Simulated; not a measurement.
## LiAg (Pm-3m): phonons and vibrational spectra

Wanted: phonon frequencies of LiAg (Pm-3m) and what follows from them.

Method: DFT PBEsol, scalar-relativistic, plane waves, PAW; PAW set soft_1.

## 1. Starting point

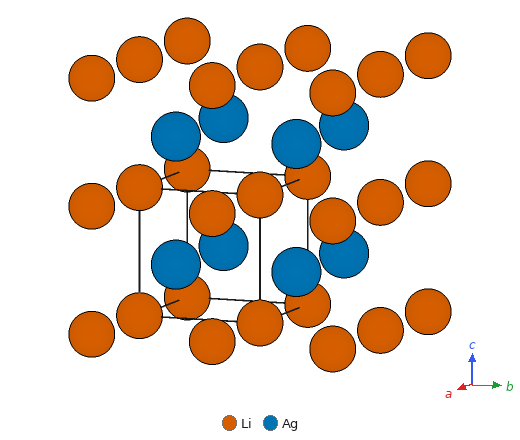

Start, viewed slightly off an axis; lithium orange, silver blue. 2×2×2 cells are drawn. Some periodic images of atoms are drawn too.

## 2. Relaxation

Harmonic phonons are second derivatives at a point where the forces vanish, and they are wanted at zero stress, so atoms and cell are relaxed first.

Contents of input.yaml:

```yaml
crystal:
  lattice:
    - [3.168, 0.0, 0.0]
    - [0.0, 3.168, 0.0]
    - [0.0, 0.0, 3.168]
  atoms:
    - { symbol: Li, position: [0.0, 0.0, 0.0] }
    - { symbol: Ag, position: [0.5, 0.5, 0.5] }
kpoints:
  mp_grid: { grid: [14, 14, 14] }
hamiltonian:
  xc: pbesol
  pseudopotentials: { kind: paw, paw: { folder: soft_1 }, xc_functional: pbe }
scf:
  occupations: { method: gaussian, width: 0.1 }
output:
  forces: true
  stress: true
  eigenvalues: true
relax:
  adjacent_minimum: "off"
  f_tol: 0.005
  max_steps: 80
  cell: { stress_tol: 0.05 }
```

On the command line:

```
$ dft run input.yaml --threads 4 --pin off --max-ram 10240MiB --backend cpu --events-out ev --progress --plain --runs-dir out
```

Numbers of over 12 decimals in the logs are rounded to 6 here.

What it wrote:

```text
Engine: dft, aarch64-unknown-linux-gnu
Pseudopotentials: kind: paw
Pseudopotential: Li, paw, valence charge 3, recommended cutoff 420 eV (normal), soft_1/Li.paw
Pseudopotential: Ag, paw, valence charge 19, recommended cutoff 420 eV (normal), soft_1/Ag.paw
Functional definition: PBEsol
  exchange = pbesol_x
  correlation = pbesol_c
Crystal: 2 atoms, lattice volume = 31.795 Å³
Basis set: ecut = 420 eV, 619 PW (Γ), exchange–correlation on 48×48×48 points (8 copies of the dense FFT grid, shifted against one another)
Bands: 15, of which v1, the nominal top of the filled ones, is band 11 counted from 1 (10 counted from 0)
Symmetry: 48 space group operations
Space group: Pm-3m (ITA 221), of the structure as read, at distance tolerance 3.2e-5 Å
k-points: 120 of 2744
Non-local potential: Li, projectors of the file, l = 0: 3, l = 1: 2, l = 2: 1
Non-local potential: Ag, projectors of the file, l = 0: 3, l = 1: 2, l = 2: 2, l = 3: 1
PAW form: soft (Blöchl's): semilocal exchange-correlation on the pseudo side does not see the compensation charge
PAW frozen core: Ag, regenerated for the run's functional, and the local potential with it (the file was generated under x = pbe(κ = 0.804, μ = 0.219515), c = pbe(β = 0.066725))
PAW one-centre angular grid: Li, 110 points (default); XC on 64 Gauss nodes
PAW one-centre angular grid: Ag, 590 points (default); XC on 64 Gauss nodes
Initial density: superposition of atomic densities (chi_scale 0.1, normalization cell, long waves kept (reshape's long-wave potential 0.00 eV rms))
Initial wavefunctions: pseudopotential atomic-orbital guess
Functional: x = pbesol(κ = 0.804, μ = 0.123457), c = pbesol(β = 0.046)
SCF iter   1: F=—  HF=-7726.622024 eV  |F-HF|=—  |Δ(HF+E_count)|=         —  Δρ=9.65e-2  dr2=4.09e0  ethr=3.10e-3  ⟨swp⟩=4.3  Hψ=8044  notcnv=0
preconditioner: auto → none  [metal: Δε(μ)=0.065 eV  Ē_g=9.444 eV  σ=0.100 eV  W_gap=0.33  n_scr=6 (ndim 8)  ℏωp=22.8 eV  f_vac=0.000  D(μ)=0.63/eV (n_scr^D=0)  sad-step TF]
SCF iter   2: F=—  HF=-7726.093902 eV  |F-HF|=—  |Δ(HF+E_count)|=   5.28e-1  Δρ=5.86e-2  dr2=1.68e0  ethr=3.10e-3  ⟨swp⟩=2.0  Hψ=3233  notcnv=0  defer=15
SCF iter   3: F=—  HF=-7725.678685 eV  |F-HF|=—  |Δ(HF+E_count)|=   4.15e-1  Δρ=1.25e-2  dr2=7.28e-2  ethr=3.10e-3  ⟨swp⟩=2.3  Hψ=2960  notcnv=0  defer=15
SCF iter   4: F=—  HF=-7725.660154 eV  |F-HF|=—  |Δ(HF+E_count)|=   1.85e-2  Δρ=1.06e-3  dr2=3.68e-4  ethr=3.31e-4  ⟨swp⟩=2.2  Hψ=3224  notcnv=0  defer=15
SCF iter   5: F=—  HF=-7725.660235 eV  |F-HF|=—  |Δ(HF+E_count)|=   8.10e-5  Δρ=3.84e-4  dr2=7.26e-5  ethr=1.67e-6  ⟨swp⟩=2.0  Hψ=2525  notcnv=0  defer=15
SCF iter   6: F=—  HF=-7725.660204 eV  |F-HF|=—  |Δ(HF+E_count)|=   3.10e-5  Δρ=1.03e-4  dr2=5.07e-6  ethr=3.30e-7  ⟨swp⟩=2.0  Hψ=2338  notcnv=0  defer=15
SCF iter   7: F=-7725.660203 eV  HF=-7725.660203 eV  |F-HF|=7.58e-8  |Δ(HF+E_count)|=   1.42e-6  Δρ=1.38e-5  dr2=9.00e-8  ethr=4.55e-10  ⟨swp⟩=4.2  Hψ=7265  notcnv=0
SCF 1 converged in 7 iterations: F = -7725.660203 eV  dr2 = 9.00e-8
  greatest PAW one-centre occupation: 1.001 electrons in one spin orbital (limit 2), on the Ag atom at site 1 (counted from 0), in its partial waves of l = 0
relax step   1: F+E_penalty+E_count = -7725.66020290 eV  Δ(F+E_penalty+E_count) = +0.000e0 eV  max|allowed force component| = 2.548e-29 eV/Å  Δτ_max = 0.0000 Å  P = -2.395 GPa  Ω = 31.795 Å³  (7 SCF iters, dr2 threshold 1.00e-7 eV, accepted)
Crystal: 2 atoms, lattice volume = 29.881 Å³
Basis set: ecut = 420 eV, 587 PW (Γ), exchange–correlation on 48×48×48 points (8 copies of the dense FFT grid, shifted against one another)
Initial density: handed on by an earlier stage of this run
Initial wavefunctions: those handed on with the density
iter 1 solved again at ethr=1.18e-4 eV; its pass at ethr=3.10e-3 eV (dr2=2.60e-2 eV) is discarded
SCF iter   1: F=—  HF=-7725.681579 eV  |F-HF|=—  |Δ(HF+E_count)|=         —  Δρ=7.70e-3  dr2=2.64e-2  ethr=1.18e-4  ⟨swp⟩=1.0  Hψ=11142  notcnv=0
preconditioner: auto → none  [metal: Δε(μ)=0.009 eV  Ē_g=11.055 eV  σ=0.100 eV  W_gap=0.05  n_scr=6 (ndim 8)  ℏωp=23.5 eV  f_vac=0.000  D(μ)=0.86/eV (n_scr^D=6)]
SCF iter   2: F=—  HF=-7725.677323 eV  |F-HF|=—  |Δ(HF+E_count)|=   4.26e-3  Δρ=6.92e-3  dr2=1.09e-2  ethr=1.18e-4  ⟨swp⟩=2.0  Hψ=2993  notcnv=0
SCF iter   3: F=—  HF=-7725.674334 eV  |F-HF|=—  |Δ(HF+E_count)|=   2.99e-3  Δρ=1.19e-3  dr2=2.53e-4  ethr=4.93e-5  ⟨swp⟩=2.4  Hψ=3294  notcnv=0
SCF iter   4: F=—  HF=-7725.674253 eV  |F-HF|=—  |Δ(HF+E_count)|=   8.11e-5  Δρ=1.18e-4  dr2=1.57e-6  ethr=1.15e-6  ⟨swp⟩=2.5  Hψ=3208  notcnv=0
SCF iter   5: F=—  HF=-7725.674237 eV  |F-HF|=—  |Δ(HF+E_count)|=   1.56e-5  Δρ=1.71e-5  dr2=1.28e-7  ethr=9.09e-10  ⟨swp⟩=5.5  Hψ=8447  notcnv=0
SCF iter   6: F=-7725.674237 eV  HF=-7725.674237 eV  |F-HF|=5.42e-10  |Δ(HF+E_count)|=   2.19e-8  Δρ=1.69e-6  dr2=7.32e-10  ethr=5.83e-10  ⟨swp⟩=2.2  Hψ=5939  notcnv=0
SCF 2 converged in 6 iterations: F = -7725.674237 eV  dr2 = 7.32e-10
relax step   2: F+E_penalty+E_count = -7725.67423694 eV  Δ(F+E_penalty+E_count) = -1.403e-2 eV  max|allowed force component| = 2.340e-29 eV/Å  Δτ_max = 0.0000 Å  P = +0.288 GPa  Ω = 29.881 Å³  energy of the carried Pulay correction = +4.791e-4 eV  (6 SCF iters, dr2 threshold 2.00e-7 eV, accepted)
Crystal: 2 atoms, lattice volume = 30.075 Å³
iter 1 solved again at ethr=1.03e-6 eV; its pass at ethr=3.10e-3 eV (dr2=2.26e-4 eV) is discarded
SCF iter   1: F=—  HF=-7725.674435 eV  |F-HF|=—  |Δ(HF+E_count)|=         —  Δρ=8.21e-4  dr2=3.03e-4  ethr=1.03e-6  ⟨swp⟩=2.1  Hψ=10617  notcnv=0
preconditioner: auto → none  [metal: Δε(μ)=0.031 eV  Ē_g=11.137 eV  σ=0.100 eV  W_gap=0.17  n_scr=6 (ndim 8)  ℏωp=23.5 eV  f_vac=0.000  D(μ)=0.85/eV (n_scr^D=6)]
SCF iter   2: F=—  HF=-7725.674391 eV  |F-HF|=—  |Δ(HF+E_count)|=   4.44e-5  Δρ=7.36e-4  dr2=1.23e-4  ethr=1.03e-6  ⟨swp⟩=2.2  Hψ=2680  notcnv=0
SCF iter   3: F=—  HF=-7725.674343 eV  |F-HF|=—  |Δ(HF+E_count)|=   4.83e-5  Δρ=1.29e-4  dr2=3.19e-6  ethr=5.58e-7  ⟨swp⟩=2.1  Hψ=2518  notcnv=0
SCF iter   4: F=-7725.674342 eV  HF=-7725.674342 eV  |F-HF|=7.49e-9  |Δ(HF+E_count)|=   1.06e-6  Δρ=1.46e-5  dr2=2.91e-8  ethr=9.09e-10  ⟨swp⟩=2.8  Hψ=7060  notcnv=0
SCF 3 converged in 4 iterations: F = -7725.674342 eV  dr2 = 2.91e-8
relax step   3: F+E_penalty+E_count = -7725.67434155 eV  Δ(F+E_penalty+E_count) = -1.046e-4 eV  max|allowed force component| = 2.646e-30 eV/Å  Δτ_max = 0.0000 Å  P = -0.031 GPa  Ω = 30.075 Å³  energy of the carried Pulay correction = +4.291e-4 eV  (4 SCF iters, dr2 threshold 2.00e-7 eV, accepted)
Initial wavefunctions: pseudopotential atomic-orbital guess (no wavefunctions were taken with the density)
iter 1 solved again at ethr=2.45e-9 eV; its pass at ethr=3.10e-3 eV (dr2=5.38e-7 eV) is discarded
SCF iter   1: F=—  HF=-7725.673912 eV  |F-HF|=—  |Δ(HF+E_count)|=         —  Δρ=8.91e-5  dr2=3.53e-7  ethr=2.45e-9  ⟨swp⟩=3.3  Hψ=13213  notcnv=0
preconditioner: auto → none  [metal: Δε(μ)=0.032 eV  Ē_g=11.124 eV  σ=0.100 eV  W_gap=0.18  n_scr=6 (ndim 8)  ℏωp=23.5 eV  f_vac=0.000  D(μ)=0.85/eV (n_scr^D=6)]
SCF iter   2: F=—  HF=-7725.673906 eV  |F-HF|=—  |Δ(HF+E_count)|=   5.80e-6  Δρ=4.48e-5  dr2=1.95e-7  ethr=1.60e-9  ⟨swp⟩=2.0  Hψ=3042  notcnv=0
SCF iter   3: F=—  HF=-7725.673906 eV  |F-HF|=—  |Δ(HF+E_count)|=   1.40e-7  Δρ=2.28e-5  dr2=7.45e-8  ethr=8.87e-10  ⟨swp⟩=2.0  Hψ=2510  notcnv=0
SCF iter   4: F=—  HF=-7725.673906 eV  |F-HF|=—  |Δ(HF+E_count)|=   1.08e-8  Δρ=3.14e-6  dr2=6.52e-10  ethr=3.39e-10  ⟨swp⟩=2.3  Hψ=2865  notcnv=0
SCF iter   5: F=-7725.673906 eV  HF=-7725.673906 eV  |F-HF|=0.00e0  |Δ(HF+E_count)|=   1.18e-9  Δρ=1.64e-7  dr2=3.07e-12  ethr=1.00e-12  ⟨swp⟩=3.7  Hψ=7948  notcnv=0
SCF 4 converged in 5 iterations: F = -7725.673906 eV  dr2 = 3.07e-12
relax step   4: F+E_penalty+E_count = -7725.67390618 eV  Δ(F+E_penalty+E_count) = +4.354e-4 eV  max|allowed force component| = 2.638e-30 eV/Å  Δτ_max = 0.0000 Å  P = -0.032 GPa  Ω = 30.075 Å³  stress off target by 3.20e-2 GPa  SCF on the basis re-selected at this cell (its energy is not comparable with the rows above)  (5 SCF iters)
basis re-selected at this cell: Δ(F+E_penalty+E_count) = +4.354e-4 eV, ΔP = -0.001 GPa vs the last step (what re-selecting the basis moved, of the pressure what is left beyond the Pulay correction that the steps carried, after the strain that the cell walked since its last selection, with what the two solves' SCF thresholds leave and, on support functions, any second-order correction that the steps lacked; it is no m [...]
SCF converged after 5 iterations
Free energy (F): -7725.673906 eV
Harris-Foulkes:  -7725.673906 eV  (|F-HF|=0.00e0)
Internal energy: -7725.669634 eV  (E = F + TS)
E sigma→0 (E₀):  -7725.671770 eV
Entropy (-TS):   -0.004272 eV (-2.136 meV/atom)
Fermi energy:    10.781237 eV
--- Per-component energies (eV) ---
  E_band       = -421.945298
  E_kinetic    = 485.077420
  E_local      = -2819.899804  (includes V_loc(G=0)·N_el)
  E_nonlocal   = 14.830088
  E_hartree    = 1313.963917
  E_xc         = -167.053940
  E_vxc        = -212.559620  (∫ρ·V_xc dr)
  E_paw        = -3910.778202  (= ΣΔE_a)
  E_vpaw       = -517.321779  (= ΣTr[D̂ρ^β])
  E_aug_tail   = 0.000619  (compensation charges beyond the density's cutoff)
  E_ewald      = -2642.132472
  E_core_change = 0.322740  (= ΣΔE_core)
  E_smearing   = -0.004272  (= −TS)
  E_closure    = -0.000000  (closes the sum)
  Σ components = -7725.673906   (vs F -7725.673906, Δ=0.00e0)
--- Forces (eV/Å), atoms counted from 1 ---
  atom   1  Li    -0.00000000    -0.00000000     0.00000000
  atom   2  Ag     0.00000000     0.00000000     0.00000000
  max |Σ_I F_I| component: 5.24e-30 eV/Å
--- Stress (GPa, compression-positive) ---
       -0.031955       0.000000      -0.000000
        0.000000      -0.031955      -0.000000
       -0.000000      -0.000000      -0.031955
  P = ⅓ Tr σ = -0.0320 GPa (-0.320 kbar)
--- Band table (eV; the first three rows and the last of 120) ---
  k-point 0: bands = [... 7 lower, 5.3031, 6.8583, 6.8583, 6.8583, 17.8120, 17.8120, 17.8120, 22.7415]
  k-point 1: bands = [... 7 lower, 5.3426, 6.8263, 6.8263, 6.8610, 17.2559, 17.9344, 17.9344, 22.7289]
  k-point 2: bands = [... 7 lower, 5.4888, 6.7385, 6.7385, 6.8684, 16.0394, 18.2931, 18.2931, 22.6919]
  k-point 119: bands = [... 7 lower, 5.2970, 7.3973, 7.3973, 15.2306, 15.2306, 15.2306, 17.3036, 17.3036]
--- Relaxed structure (3 steps of the walk, 3 accepted, 1 SCFs on fresh bases) ---
  F+E_penalty+E_count = -7725.67390618 eV   max|allowed force component| = 2.638e-30 eV/Å   (the final SCF, on the basis selected at the relaxed cell)
  cell:  # Å, volume = 30.0753 Å³
    - [3.109832, 0, 0]
    - [0, 3.109832, 0]
    - [0, 0, 3.109832]
  atoms:
    - { symbol: Li, position: [0, 0, 0] }
    - { symbol: Ag, position: [0.5, 0.5, 0.5] }
```

It took 4 s on 4 threads of Arm Neoverse V1, shared host; peak memory 0.36 GiB.

Relaxation path:

```
step  energy less that of the first step (eV)  largest force component (eV/Å)  pressure (GPa)  volume (Å³)
   1                                   0.0000                          0.0000           -2.39        31.79
   2                                  -0.0140                          0.0000            0.29        29.88
   3                                  -0.0141                          0.0000           -0.03        30.08
  4*                                  -0.0137                          0.0000           -0.03        30.08
```

Relaxation steps marked * repeat the geometry before them on a plane-wave basis chosen anew for their cell, so energy and pressure can jump there.

Forces are held to the 48 operations that the run works with; a distortion that breaks them can't arise in this run.

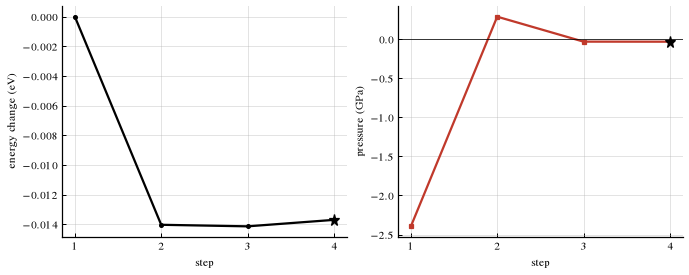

Energy and pressure along the relaxation. Stars mark steps on a basis chosen anew.

```
conventional cell, symmetrised  before  after  change
                         a (Å)   3.168  3.110  -1.8 %
                         b (Å)   3.168  3.110  -1.8 %
                         c (Å)   3.168  3.110  -1.8 %
              volume (Å³/atom)   15.90  15.04  -5.4 %
```

Final coordinates:

```xyz
2
Lattice="3.1098 0.0000 0.0000 0.0000 3.1098 0.0000 0.0000 0.0000 3.1098" Properties=species:S:1:pos:R:3 pbc="T T T"
Li    0.0000    0.0000    0.0000
Ag    1.5549    1.5549    1.5549
```

This step gave:

| Property | Result |
| --- | --- |
| pressure | -0.03196 GPa |
| volume per atom | 15.04 Å³ |
| gap on the k-mesh | 0 eV |

In this step the volume went from 15.90 to 15.04 Å³/atom.

## 3. Tight relaxation

Phonons need a cell at rest on their own settings, so the relaxation is repeated with tight tolerances on forces and stress on the k mesh and occupations of the first response run.

input.yaml, the sections that differ from step 2:

```yaml
crystal:
  lattice:
    - [3.109831669, 0.0, 0.0]
    - [0.0, 3.109831669, 0.0]
    - [0.0, 0.0, 3.109831669]
  atoms:
    - { symbol: Li, position: [0.0, 0.0, 0.0] }
    - { symbol: Ag, position: [0.5, 0.5, 0.5] }
kpoints:
  mp_grid: { grid: [16, 16, 16] }
scf:
  occupations: { method: methfessel_paxton, width: 0.2 }
relax:
  adjacent_minimum: "off"
  f_tol: 0.001
  max_steps: 60
  cell: { stress_tol: 0.01 }
# hamiltonian, output: as in step 2
```

What it wrote:

```text
[...]
Crystal: 2 atoms, lattice volume = 30.075 Å³
Basis set: ecut = 420 eV, 619 PW (Γ), exchange–correlation on 48×48×48 points (8 copies of the dense FFT grid, shifted against one another)
Bands: 15, of which v1, the nominal top of the filled ones, is band 11 counted from 1 (10 counted from 0)
Symmetry: 48 space group operations
[...]
k-points: 165 of 4096
[...]
k-point 164: bands = [... 7 lower, 5.2967, 7.3970, 7.3970, 15.2270, 15.2270, 15.2270, 17.2994, 17.2994]
--- Relaxed structure (2 steps of the walk, 2 accepted, 1 SCFs on fresh bases) ---
[...]
cell:  # Å, volume = 30.0827 Å³
    - [3.110085, 0, 0.0]
    - [0, 3.110085, 0.0]
    - [0.0, 0.0, 3.110085]
  atoms:
    - { symbol: Li, position: [0, 0, 0] }
    - { symbol: Ag, position: [0.500000, 0.500000, 0.500000] }
[key lines of the parts left out:]
SCF converged after 4 iterations
Free energy (F): -7725.675251 eV
Fermi energy:    10.764764 eV
P = ⅓ Tr σ = -0.0006 GPa (-0.006 kbar)
```

It took 3.8 s on 4 threads; peak memory 0.38 GiB; 13 s of CPU time.

Little changed from the start: no atom moved by 0.005 Å and no cell edge by 0.1 %.

This step gave:

```
pressure : -6.40e-4 GPa
```

The forces vanish by symmetry and the pressure is -0.001 GPa, within the tolerances set. The cell now holds 15.04 Å³/atom.

## 4. Linear response at the zone centre

The zone centre comes first: it holds the modes that light can see, as far as symmetry allows. No field response is asked, since the mesh shows no gap.

input.yaml, the sections that differ from step 3:

```yaml
crystal:
  lattice:
    - [3.1100846828, 0.0, 0.0]
    - [0.0, 3.1100846828, 0.0]
    - [0.0, 0.0, 3.1100846828]
  atoms:
    - { symbol: Li, position: [0.0, 0.0, 0.0] }
    - { symbol: Ag, position: [0.5, 0.5, 0.5] }
output:
  eigenvalues: true
phonons:
  method: dfpt
# kpoints, hamiltonian, scf: as in step 3
# relax: removed
```

What it wrote:

```text
[...]
Crystal: 2 atoms, lattice volume = 30.083 Å³
Basis set: ecut = 420 eV, 619 PW (Γ), exchange–correlation on 48×48×48 points (8 copies of the dense FFT grid, shifted against one another)
Bands: 15, of which v1, the nominal top of the filled ones, is band 11 counted from 1 (10 counted from 0)
Symmetry: 48 space group operations
k-points: 405 of 4096 (irreducible under 8 space group operations, time reversal used)
[...]
SCF iter   1: F=—  HF=-7726.710373 eV  |F-HF|=—  |Δ(HF+E_count)|=         —  Δρ=1.04e-1  dr2=4.38e0  ethr=3.10e-3  ⟨swp⟩=4.1  Hψ=26701  notcnv=0
[...]
SCF iter   9: F=-7725.675251 eV  HF=-7725.675251 eV  |F-HF|=9.09e-13  |Δ(HF+E_count)|=  5.55e-11  S|Δr|=    0.00e0  Δρ=7.10e-8  dr2=2.05e-12  ethr=1.00e-12  ⟨swp⟩=5.5  Hψ=24390  notcnv=0
SCF 1 converged in 9 iterations: F = -7725.675251 eV  dr2 = 2.05e-12
[...]
DFPT response loops at Γ: preconditioner auto → Kerker (q_TF=auto, 2.590 Å⁻¹) (partly filled bands, converged f_vac=0.000); β = 1.00, the filter's whole step (`scf.mixing.beta` (0.50) is not read by the response loops under this deck's `scf.mixing.preconditioner`; to damp them name `kerker` or `kerker_dos`, under which they read `scf.mixing.beta`, and type it under 1.00, their step now; both keys bind the ground state too); Broyden in place of MSR1
SCF converged after 9 iterations
[...]
Free energy (F): -7725.675251 eV
[...]
Internal energy: -7725.674559 eV  (E = F + TS)
E sigma→0 (E₀):  -7725.675078 eV
Entropy (-TS):   -0.000692 eV (-0.346 meV/atom)
Fermi energy:    10.764764 eV
[...]
--- Band table (eV; the first three rows and the last of 405) ---
  k-point 0: bands = [... 7 lower, 5.3032, 6.8579, 6.8579, 6.8579, 17.8077, 17.8077, 17.8077, 22.7367]
  k-point 1: bands = [... 7 lower, 5.3331, 6.8333, 6.8333, 6.8599, 17.3714, 17.9014, 17.9014, 22.7271]
  k-point 2: bands = [... 7 lower, 5.4383, 6.7643, 6.7643, 6.8658, 16.3686, 18.1778, 18.1778, 22.6985]
  k-point 404: bands = [... 7 lower, 5.2967, 7.3970, 7.3970, 15.2270, 15.2270, 15.2270, 17.2994, 17.2994]
--- Phonons (Γ-DFPT): 2 representative perturbations + reference, on 405 of 4096 k-points (Σ response iterations 7) ---
  k mesh reduced under 8 symmetry operations, with k and −k counted as one. Each operation leaves every solved perturbation unchanged. A smaller set is not used because it would not reduce the number of displacements times k-points to solve
  ASR residual: 3.356e-5 → 0.000e0 eV/Å²; symmetrization residual: 2.117e-7 eV/Å²
  ASR residual per site (eV/Å²): 1.02e-5 3.36e-5
  Γ frequencies (cm⁻¹): 0.00 0.00 0.00 337.62 337.62 337.62
  non-analytic LO–TO correction: not included (Born effective charges unavailable; polar crystals: no LO–TO splitting at Γ)
```

It took 13 s on 4 threads; peak memory 0.72 GiB; 48 s of CPU time.

In the SCF lines HF is the Harris–Foulkes energy and dr2 the Hartree energy of the density residual, in eV; the loop may stop once dr2 is under the threshold and the program's other checks hold. Hψ counts applications of the Hamiltonian.

Numbers from this step:

```
sum-rule residual before enforcement                    : 3.36e-5 eV/Å²
point group                                             : m-3m
highest optical mode at the zone centre (no LO-TO term) : 337.6 cm⁻¹
lowest optical zone-centre mode                         : 337.6 cm⁻¹
```

Patterns of degenerate modes are one choice out of their space. The modes at Γ (shares of kinetic energy by element, %):

```
mode  frequency (cm⁻¹)  symmetry  Li %  Ag %
   1               0.0  acoustic     6    94
   2               0.0  acoustic     6    94
   3               0.0  acoustic     6    94
   4             337.6       T1u    94     6
   5             337.6       T1u    94     6
   6             337.6       T1u    94     6
```

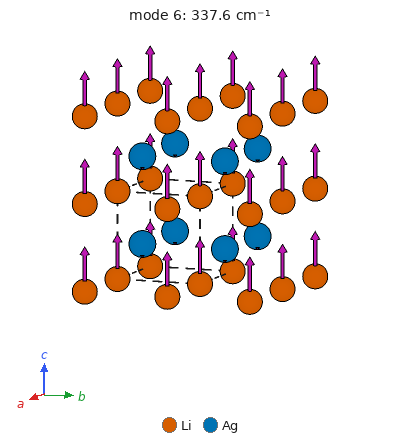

Displacement patterns of mode 6 at Γ; arrows are exaggerated. 2×2×2 cells are drawn. Some periodic images of atoms are drawn too.

Before it was imposed, the acoustic sum rule was missed by 3.4e-5 eV/Å². Small misses are needed for a sound result but don't prove that mesh and cutoff are converged. The lowest optical mode is real, 338 cm⁻¹.

(Continued in part 2 of 2.)

[Logs are printed without paths, hosts, clocks, repeated set-up lines and the standing remarks that a program may print on its own settings, such as how far it seeks lower states.]

[Hosts, paths, dates, database ids (printed as entryN), source tags and the programs' standing remarks are cut or masked in the printed files.]
